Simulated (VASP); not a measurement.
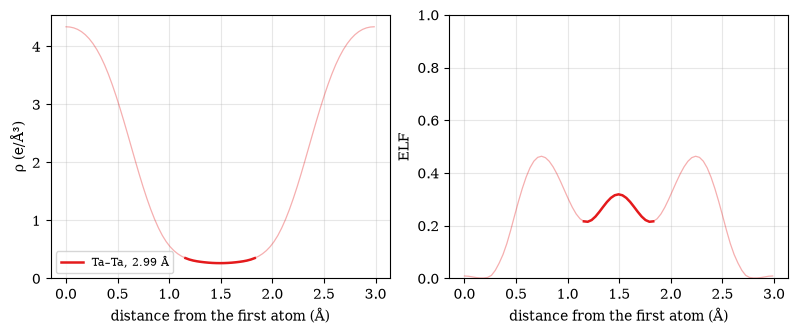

The picture shows: Ta. Valence pseudo-density and electron localisation function along straight lines between neighbouring atoms. Thin, pale parts lie inside the atomic spheres.

Space group Fm-3m.

Method: Kohn-Sham DFT of a periodic cell, PBE, VASP PAW PBE potentials, recommended (VASP 6.6.1).

Core electrons are frozen (PAW), and the valence fields are smoothed inside the atomic spheres.

```xyz
4
Lattice="4.2230 0.0000 0.0000 0.0000 4.2230 0.0000 0.0000 0.0000 4.2230" Properties=species:S:1:pos:R:3 pbc="T T T"
Ta    0.0000    0.0000    0.0000
Ta    2.1115    2.1115    0.0000
Ta    2.1115    0.0000    2.1115
Ta    0.0000    2.1115    2.1115
```

What can be read from the curves?

Answer. Ta–Ta (2.99 Å): ρ is about 0.26 e/Å³ halfway; the ELF is about 0.30 at the midpoint.

Timing: the PBE single point behind this needed 4.7 s of wall time on one MPI rank of Intel Xeon 6975P-C (Granite Rapids). Command: `mpirun -np 1 vasp_std > vasp.out`. The host was shared with other jobs.
